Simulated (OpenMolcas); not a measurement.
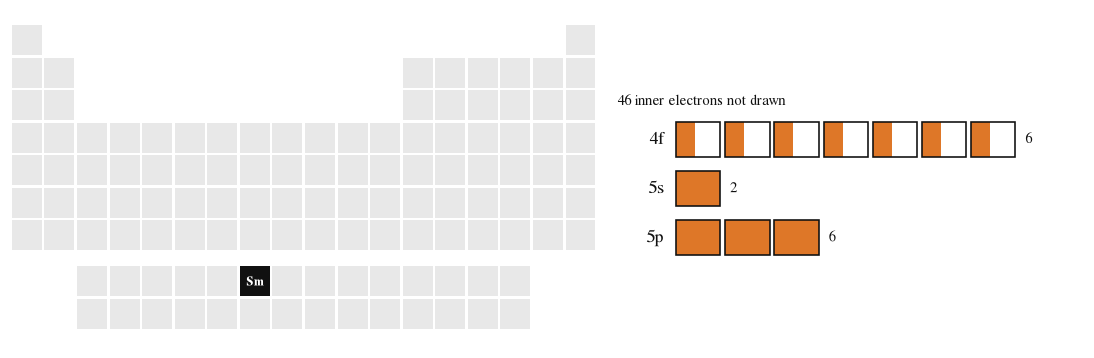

Left, the place of samarium in the periodic table; right, the outer shells of the leading configuration of the lowest level: a box for each of the 2l + 1 orbitals, shaded by the share of the shell that is filled, with the electron count at the right.

**Multiconfigurational calculation for Sm²⁺ (part 1 of 2)**

- system: Sm²⁺, among 6 point charges of −0.5 e at 2.53 Å, octahedron (Oh), whose field is part of the energies.
- method: state-averaged CASSCF, active space 6 electrons in the shell 4f, basis ANO-RCC-VTZP, DKH2 scalar Hamiltonian, spin-orbit coupling by RASSI with atomic mean-field integrals (OpenMolcas)

### The input
```
&GATEWAY
Coord
1

Sm 0.0 0.0 0.0
Basis=ANO-RCC-VTZP
Group=XYZ
NoMove
AngMom=0.0 0.0 0.0
AMFI
XField
3 Angstrom 0
2.530000 0.000000 0.000000 -0.500000
0.000000 2.530000 0.000000 -0.500000
0.000000 0.000000 2.530000 -0.500000
&SEWARD
&RASSCF
FileOrb=start.orb
Symmetry=1
Spin=7
nActEl=6 0 0
Inactive=15 12
Ras2=0 7
CIRoot=7 7 1
SDav=7
CIMx=300
Iter=120 100
PrWF=0.3
OrbListing=Nothing
MaxOrb=0
>>> COPY $Project.JobIph JOB001
&RASSCF
FileOrb=start.orb
Symmetry=1
Spin=5
nActEl=6 0 0
Inactive=15 12
Ras2=0 7
CIRoot=140 140 1
SDav=140
CIMx=300
Iter=120 100
PrWF=0.3
OrbListing=Nothing
MaxOrb=0
CIOnly
>>> COPY $Project.JobIph JOB002
&RASSCF
FileOrb=start.orb
Symmetry=1
Spin=3
nActEl=6 0 0
Inactive=15 12
Ras2=0 7
CIRoot=162 162 1
SDav=588
CIMx=300
Iter=120 100
PrWF=0.3
OrbListing=Nothing
MaxOrb=0
CIOnly
>>> COPY $Project.JobIph JOB003
&RASSCF
FileOrb=start.orb
Symmetry=1
Spin=1
nActEl=6 0 0
Inactive=15 12
Ras2=0 7
CIRoot=162 162 1
SDav=490
CIMx=300
Iter=120 100
PrWF=0.3
OrbListing=Nothing
MaxOrb=0
CIOnly
>>> COPY $Project.JobIph JOB004
&RASSI
NrOfJobIphs=3 7 86 75
1 2 3 4 5 6 7
1 2 3 4 5 6 7 8 9 10 11 12 13 14 15 16 17 18 19 20 21 22 23 24 25 26 27
28 29 30 31 32 33 34 35 36 37 38 39 40 41 42 43 44 45 46 47 48 49 50 51
52 53 54 55 56 57 58 59 60 61 62 63 64 65 66 67 68 69 70 71 72 73 74 75
76 77 78 79 80 81 82 83 84 85 86
1 2 3 4 5 6 7 8 9 10 11 12 13 14 15 16 17 18 19 20 21 22 23 24 25 26 27
28 29 30 31 32 33 34 35 36 37 38 39 40 41 42 43 44 45 46 47 48 49 50 51
52 53 54 55 56 57 58 59 60 61 62 63 64 65 66 67 68 69 70 71 72 73 74 75
IphNames
JOB001
JOB002
JOB003
EJob
SpinOrbit
DIPRint=1.0
SOCoupling=1000.0
Subsets=2
Property=9
'ANGMOM' 1 'ANGMOM' 2 'ANGMOM' 3 'MLTPL  1' 1 'MLTPL  1' 2 'MLTPL  1' 3
'AMFI' 1 'AMFI' 2 'AMFI' 3
SOProperty=3
'ANGMOM' 1 'ANGMOM' 2 'ANGMOM' 3
```

The file start.orb holds starting orbitals from an earlier step. A driver script formed the levels outside the program, from RASSI's spin-orbit matrix and the active-space energies, averaged over the components of each term or state.

Run as:
```bash
OMP_NUM_THREADS=1 MOLCAS_MEM=2252 MOLCAS_PROJECT=a pymolcas a.inp > a.log  # once for each step of the input, in one work folder
```

### The program's output (extracts)
```
--- SEWARD ---
Basis set label: SM.ANO-RCC...8S7P5D3F2G1H.

      Electronic valence basis set:
      ------------------
      Associated Effective Charge  62.000000 au
      Associated Actual Charge     62.000000 au
      Nuclear Model: Point charge

      Shell  nPrim  nBasis  Cartesian Spherical Contaminant
         s      25       8        X
         p      22       7        X
         d      15       5                 X
         f      11       3                 X
         g       4       2                 X
         h       2       1                 X
                  Relativistic Douglas-Kroll-Hess integrals:
                    - DKH order of Hamiltonian: 2
                    - DKH order of Properties : 0
                  Atomic mean-field integrals
--- RASSCF ---
Wave function specifications:
      -----------------------------

      Number of closed shell electrons          54
      Number of electrons in active shells       6
      Max number of holes in RAS1 space          0
      Max nr of electrons in RAS3 space          0
      Number of inactive orbitals               27
      Number of active orbitals                  7
      Number of secondary orbitals              70
      Spin quantum number                      3.0
      State symmetry                             1
Orbital specifications:
      -----------------------

      Symmetry species                           1   2
                                                ag  au
      Frozen orbitals                            0   0
      Inactive orbitals                         15  12
      Active orbitals                            0   7
      RAS1 orbitals                              0   0
      RAS2 orbitals                              0   7
      RAS3 orbitals                              0   0
      Secondary orbitals                        36  34
      Deleted orbitals                           0   0
      Number of basis functions                 51  53
      Number of CSFs                             7
      Number of root(s) required                 7
      Iter CI   SX   CI       RASSCF       Energy    max ROT     max BLB   max BLB  Level Ln srch  Step   QN
          iter iter root      energy       change     param      element    value   shift minimum  type update
 Nr of preliminary CI iterations:   1
      Total energies have been shifted. Add               -10000.00 au
        1   1   14    0  -419.12753917    0.00E+00   3.11E-02   15  18 1 -6.77E-02*  0.50   0.00    SX    NO
        2   1   13    0  -419.13176497   -4.23E-03* -1.90E-02   10  24 1 -4.14E-02*  0.40   0.00    SX    NO
        3   1   13    0  -419.13319365   -1.43E-03*  1.65E-02   14  28 1  3.27E-02*  0.48   0.00    SX    NO
        4   1   13    0  -419.13420718   -1.01E-03*  1.25E-02   11  25 1 -2.60E-02*  0.41   0.00    SX    NO
        5   1   13    0  -419.13472188   -5.15E-04* -5.41E-03   13  27 1  2.05E-02*  0.47   0.55    LS   YES
        6   1   10    0  -419.13567622   -9.54E-04*  3.37E-04   10  23 2  7.32E-04*  0.44   1.03    QN   YES
        7   1    9    0  -419.13567843   -2.21E-06*  1.32E-04   10  20 2  3.33E-04*  0.44   1.22    QN   YES
        8   1    7    0  -419.13567865   -2.18E-07*  2.84E-05   10  20 2  7.35E-05   0.44   1.17    QN   YES
        9   1    5    0  -419.13567866   -8.97E-09   2.32E-06   14  30 2  4.82E-06   0.44   1.06    QN   YES
      Convergence after  9 iterations
       10   1    5    0  -419.13567866   -1.02E-10   2.32E-06   15  16 1 -1.23E-06   0.44   1.06    QN   YES
      Natural orbitals and occupation numbers for root  1
      sym 2:   1.000000   1.000000   1.000000   0.000000   1.000000   1.000000   1.000000
      Natural orbitals and occupation numbers for root  2
      sym 2:   1.000000   1.000000   1.000000   1.000000   0.000000   1.000000   1.000000
      Natural orbitals and occupation numbers for root  3
      sym 2:   1.000000   1.000000   1.000000  -0.000000   1.000000   1.000000   1.000000
::    RASSCF root number  1 Total energy: -10419.13606705
::    RASSCF root number  2 Total energy: -10419.13606705
::    RASSCF root number  3 Total energy: -10419.13606705
::    RASSCF root number  4 Total energy: -10419.13551768
::    RASSCF root number  5 Total energy: -10419.13551768
::    RASSCF root number  6 Total energy: -10419.13551768
::    RASSCF root number  7 Total energy: -10419.13499640
--- RASSCF ---
Wave function specifications:
      -----------------------------

      Number of closed shell electrons          54
      Number of electrons in active shells       6
      Max number of holes in RAS1 space          0
      Max nr of electrons in RAS3 space          0
      Number of inactive orbitals               27
      Number of active orbitals                  7
      Number of secondary orbitals              70
      Spin quantum number                      2.0
      State symmetry                             1
Orbital specifications:
      -----------------------

      Symmetry species                           1   2
                                                ag  au
      Frozen orbitals                            0   0
      Inactive orbitals                         15  12
      Active orbitals                            0   7
      RAS1 orbitals                              0   0
      RAS2 orbitals                              0   7
      RAS3 orbitals                              0   0
      Secondary orbitals                        36  34
      Deleted orbitals                           0   0
      Number of basis functions                 51  53
      Number of CSFs                           140
      Number of root(s) required               140
      Iter CI   SX   CI       RASSCF       Energy    max ROT     max BLB   max BLB  Level Ln srch  Step   QN
          iter iter root      energy       change     param      element    value   shift minimum  type update
 Nr of preliminary CI iterations:   1
        1   1    0    0-10418.93580215    0.00E+00   0.00E+00   14  30 2 -1.83E-02*  0.00   0.00    SX    NO
      Natural orbitals and occupation numbers for root  1
      sym 2:   0.774045   0.906081   0.923532   0.912502   0.772155   0.824923   0.886762
      Natural orbitals and occupation numbers for root  2
      sym 2:   0.903235   0.915178   0.824884   0.774103   0.772516   0.924031   0.886053
      Natural orbitals and occupation numbers for root  3
      sym 2:   0.887659   0.907843   0.772218   0.772162   0.922499   0.826670   0.910949
::    RASSCF root number  1 Total energy: -10419.03727658
::    RASSCF root number  2 Total energy: -10419.03727658
::    RASSCF root number  3 Total energy: -10419.03727658
::    RASSCF root number  4 Total energy: -10419.03707229
::    RASSCF root number  5 Total energy: -10419.03707229
::    RASSCF root number  6 Total energy: -10419.02323015
::    RASSCF root number  7 Total energy: -10419.02323015
::    RASSCF root number  8 Total energy: -10419.02323015
::    RASSCF root number  9 Total energy: -10419.02317064
::    RASSCF root number 10 Total energy: -10419.02317064
::    RASSCF root number 11 Total energy: -10419.02299501
::    RASSCF root number 12 Total energy: -10419.02299501
::    RASSCF root number 13 Total energy: -10419.02299501
::    RASSCF root number 14 Total energy: -10419.02273736
::    RASSCF root number 15 Total energy: -10419.02273736
::    RASSCF root number 16 Total energy: -10419.02273736
::    RASSCF root number 17 Total energy: -10419.02220730
::    RASSCF root number 18 Total energy: -10419.02220730
::    RASSCF root number 19 Total energy: -10419.02217894
::    RASSCF root number 20 Total energy: -10419.02217894
::    RASSCF root number 21 Total energy: -10419.02217894
::    RASSCF root number 22 Total energy: -10419.02213236
::    RASSCF root number 23 Total energy: -10419.01787664
::    RASSCF root number 24 Total energy: -10419.01777513
::    RASSCF root number 25 Total energy: -10419.01777513
::    RASSCF root number 26 Total energy: -10419.01777513
::    RASSCF root number 27 Total energy: -10419.01769971
::    RASSCF root number 28 Total energy: -10419.01769971
::    RASSCF root number 29 Total energy: -10419.01733932
::    RASSCF root number 30 Total energy: -10419.01733932
--- RASSCF ---
Wave function specifications:
      -----------------------------

      Number of closed shell electrons          54
      Number of electrons in active shells       6
      Max number of holes in RAS1 space          0
      Max nr of electrons in RAS3 space          0
      Number of inactive orbitals               27
      Number of active orbitals                  7
      Number of secondary orbitals              70
      Spin quantum number                      1.0
      State symmetry                             1
Orbital specifications:
      -----------------------

      Symmetry species                           1   2
                                                ag  au
      Frozen orbitals                            0   0
      Inactive orbitals                         15  12
      Active orbitals                            0   7
      RAS1 orbitals                              0   0
      RAS2 orbitals                              0   7
      RAS3 orbitals                              0   0
      Secondary orbitals                        36  34
      Deleted orbitals                           0   0
      Number of basis functions                 51  53
      Number of CSFs                           588
      Number of root(s) required               162
      Iter CI   SX   CI       RASSCF       Energy    max ROT     max BLB   max BLB  Level Ln srch  Step   QN
          iter iter root      energy       change     param      element    value   shift minimum  type update
 Nr of preliminary CI iterations:   1
        1   1    0    0-10418.92952523    0.00E+00   0.00E+00   14  30 2 -1.98E-02*  0.00   0.00    SX    NO
      Natural orbitals and occupation numbers for root  1
      sym 2:   0.869723   0.858249   0.846523   0.846981   0.848651   0.866431   0.863443
      Natural orbitals and occupation numbers for root  2
      sym 2:   0.866015   0.845781   0.860145   0.848148   0.847197   0.870989   0.861725
      Natural orbitals and occupation numbers for root  3
      sym 2:   0.864643   0.848564   0.871787   0.847592   0.844782   0.862101   0.860531
::    RASSCF root number  1 Total energy: -10418.95388858
::    RASSCF root number  2 Total energy: -10418.95388858
::    RASSCF root number  3 Total energy: -10418.95388858
::    RASSCF root number  4 Total energy: -10418.94881002
::    RASSCF root number  5 Total energy: -10418.94881002
::    RASSCF root number  6 Total energy: -10418.94881002
::    RASSCF root number  7 Total energy: -10418.94879915
::    RASSCF root number  8 Total energy: -10418.94879915
::    RASSCF root number  9 Total energy: -10418.94879915
::    RASSCF root number 10 Total energy: -10418.94874462
::    RASSCF root number 11 Total energy: -10418.94871048
::    RASSCF root number 12 Total energy: -10418.94871048
::    RASSCF root number 13 Total energy: -10418.94871048
::    RASSCF root number 14 Total energy: -10418.94869499
::    RASSCF root number 15 Total energy: -10418.94869499
::    RASSCF root number 16 Total energy: -10418.94867627
::    RASSCF root number 17 Total energy: -10418.94867627
::    RASSCF root number 18 Total energy: -10418.94867627
::    RASSCF root number 19 Total energy: -10418.94850886
::    RASSCF root number 20 Total energy: -10418.94850886
::    RASSCF root number 21 Total energy: -10418.94850886
::    RASSCF root number 22 Total energy: -10418.94850785
::    RASSCF root number 23 Total energy: -10418.94850785
::    RASSCF root number 24 Total energy: -10418.94850672
::    RASSCF root number 25 Total energy: -10418.94850672
::    RASSCF root number 26 Total energy: -10418.94850672
::    RASSCF root number 27 Total energy: -10418.94508443
::    RASSCF root number 28 Total energy: -10418.94505311
::    RASSCF root number 29 Total energy: -10418.94505311
::    RASSCF root number 30 Total energy: -10418.94505311
--- RASSCF ---
Wave function specifications:
      -----------------------------

      Number of closed shell electrons          54
      Number of electrons in active shells       6
      Max number of holes in RAS1 space          0
      Max nr of electrons in RAS3 space          0
      Number of inactive orbitals               27
      Number of active orbitals                  7
      Number of secondary orbitals              70
      Spin quantum number                      0.0
      State symmetry                             1
Orbital specifications:
      -----------------------

      Symmetry species                           1   2
                                                ag  au
      Frozen orbitals                            0   0
      Inactive orbitals                         15  12
      Active orbitals                            0   7
      RAS1 orbitals                              0   0
      RAS2 orbitals                              0   7
      RAS3 orbitals                              0   0
      Secondary orbitals                        36  34
      Deleted orbitals                           0   0
      Number of basis functions                 51  53
      Number of CSFs                           490
      Number of root(s) required               162
      Iter CI   SX   CI       RASSCF       Energy    max ROT     max BLB   max BLB  Level Ln srch  Step   QN
          iter iter root      energy       change     param      element    value   shift minimum  type update
 Nr of preliminary CI iterations:   1
        1   1    0    0-10418.88245349    0.00E+00   0.00E+00   14  30 2 -2.42E-02*  0.00   0.00    SX    NO
      Natural orbitals and occupation numbers for root  1
      sym 2:   0.849664   0.854947   0.865354   0.849664   0.849664   0.865354   0.865354
      Natural orbitals and occupation numbers for root  2
      sym 2:   0.543960   0.986789   1.015030   0.977273   0.442825   1.020341   1.013782
      Natural orbitals and occupation numbers for root  3
      sym 2:   0.765388   0.986789   1.017759   0.332121   0.866523   1.012416   1.019003
::    RASSCF root number  1 Total energy: -10418.91621874
::    RASSCF root number  2 Total energy: -10418.91247068
::    RASSCF root number  3 Total energy: -10418.91247068
::    RASSCF root number  4 Total energy: -10418.91247033
::    RASSCF root number  5 Total energy: -10418.91247033
::    RASSCF root number  6 Total energy: -10418.91247033
::    RASSCF root number  7 Total energy: -10418.91246960
::    RASSCF root number  8 Total energy: -10418.91210159
::    RASSCF root number  9 Total energy: -10418.91210159
::    RASSCF root number 10 Total energy: -10418.91210159
::    RASSCF root number 11 Total energy: -10418.91209135
::    RASSCF root number 12 Total energy: -10418.91209135
::    RASSCF root number 13 Total energy: -10418.91209135
::    RASSCF root number 14 Total energy: -10418.91190839
::    RASSCF root number 15 Total energy: -10418.91189563
::    RASSCF root number 16 Total energy: -10418.91189563
::    RASSCF root number 17 Total energy: -10418.91189563
::    RASSCF root number 18 Total energy: -10418.91189043
::    RASSCF root number 19 Total energy: -10418.91189043
::    RASSCF root number 20 Total energy: -10418.91181759
::    RASSCF root number 21 Total energy: -10418.91181759
::    RASSCF root number 22 Total energy: -10418.91181759
::    RASSCF root number 23 Total energy: -10418.91180651
::    RASSCF root number 24 Total energy: -10418.91180651
::    RASSCF root number 25 Total energy: -10418.91180651
::    RASSCF root number 26 Total energy: -10418.91179185
::    RASSCF root number 27 Total energy: -10418.90696159
::    RASSCF root number 28 Total energy: -10418.90696159
::    RASSCF root number 29 Total energy: -10418.90696159
::    RASSCF root number 30 Total energy: -10418.90694468
```

(Continued in part 2.) Outcome of the run: converged.

Timing: the OpenMolcas run behind this took 1.8 min (wall time) on one thread of Arm Neoverse V1. The host was shared, so the time is rough.
